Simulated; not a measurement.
# Bands of CdHClO along high-symmetry lines

A single layer of CdHClO with a hexagonal cell, 3.5 Å from its lowest to its highest nuclei; a = 3.723 Å in the plane. The bands below were computed with PBE (a plane-wave cutoff of 420 eV and 8 × 8 × 1 k-points). Zero is the top of the valence band.

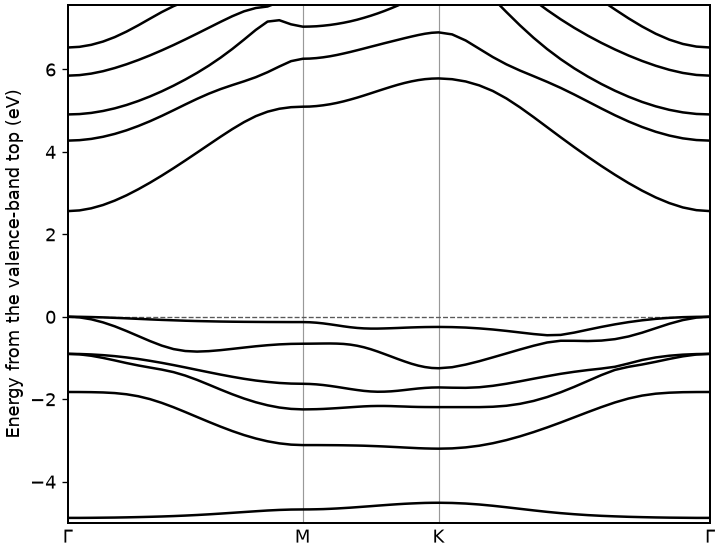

## Read from the plot

1. Where on the path does the valence band peak?
2. Where is the bottom of the conduction band?
3. Is the gap on this path direct, and how large is it?

## Answers

1. At Γ.
2. At Γ.
3. Direct, 2.56 eV.

PBE as a rule gives too small a gap, so the measured one is probably larger. Spin–orbit coupling isn't included.

Cost of the run (SCF and bands, PBE, CdHClO, 4 atoms, k-mesh 8×8×1, cutoff 420 eV): 7.8 s of wall time on 4 threads of Intel Xeon Platinum 8259CL at 2.50GHz (Skylake/Cascade Lake), shared host.
